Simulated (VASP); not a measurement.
# Band structure of InSe, by element

InSe in the hexagonal space group P6₃/mmc, a = 3.987 Å and c = 17.193 Å. An r²SCAN calculation by VASP (7 × 7 × 2 k-points). The size of the dots shows how much of each state lies on each element, as shares of the weight projected on atoms.

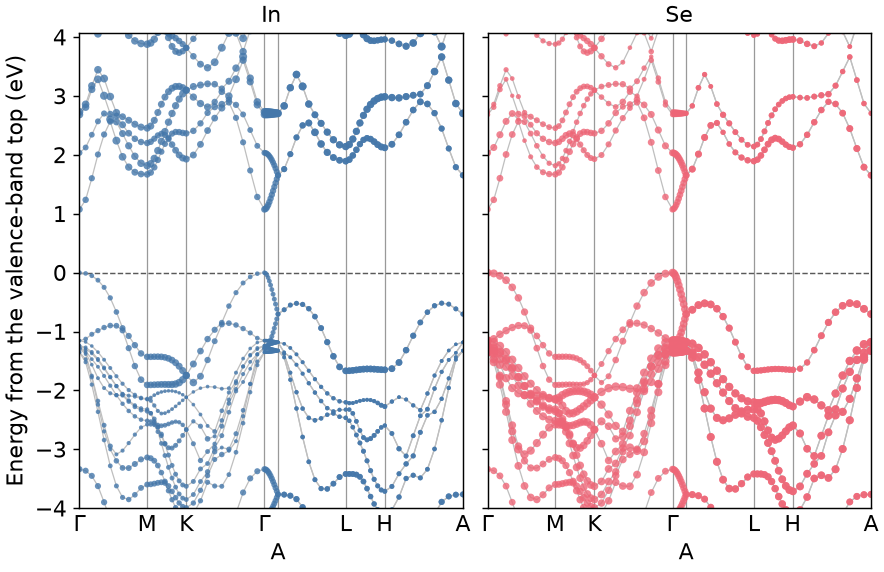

At the valence-band top, at Γ, 75 % of the weight lies on Se and 25 % on In. At the conduction-band bottom, at Γ, 52 % of the weight lies on In and 48 % on Se. Both band edges lie at Γ on this path. The smallest gap on the path, 1.07 eV, is a vertical one to within 0.01 eV. The run leaves out spin–orbit coupling, which for In splits and shifts bands noticeably. Whether InSe takes this structure at room conditions isn't tested here.

The run (VASP, SCF and bands, r2SCAN, InSe, 8 atoms, k-mesh 7×7×2, cutoff 400 eV) took 6.1 min on 8 MPI ranks of Intel Xeon Platinum 8488C (Sapphire Rapids), shared host.
